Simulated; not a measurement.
# P on the Al site in AlPO₄: how the atoms around it move

P on the Al site in AlPO₄, a crystal with space group P3₁21: charge state +2, in a supercell of 72 atoms. The atoms were relaxed with PBEsol.

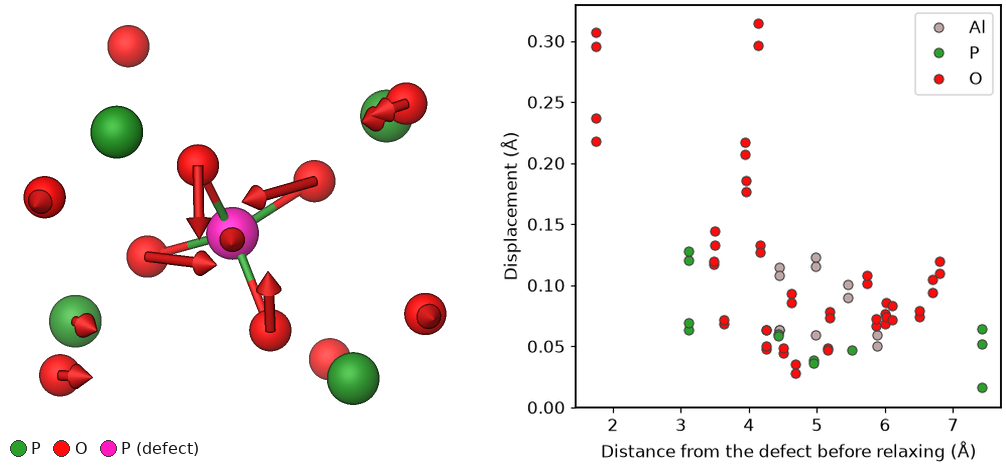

Left: the surroundings of the defect before relaxing, with arrows 5 times as long as the displacements. Right: how far each other atom moves.

The nearest neighbours of the P atom are four O. Their distance from it shrinks from 1.75 to 1.54 Å on average. P itself leaves the site's centre by 0.15 Å. The largest displacement of another atom is 0.31 Å; beyond 5.0 Å, half the shortest distance between a defect and its periodic image, no atom moves by more than 0.12 Å.

The run (relaxation of atoms, PBEsol, Al11P13O48, 72 atoms, charge +2, k-mesh 1×1×1, cutoff 420 eV) took 53 s on 4 threads of Intel Xeon 6975P-C (Granite Rapids), shared host.
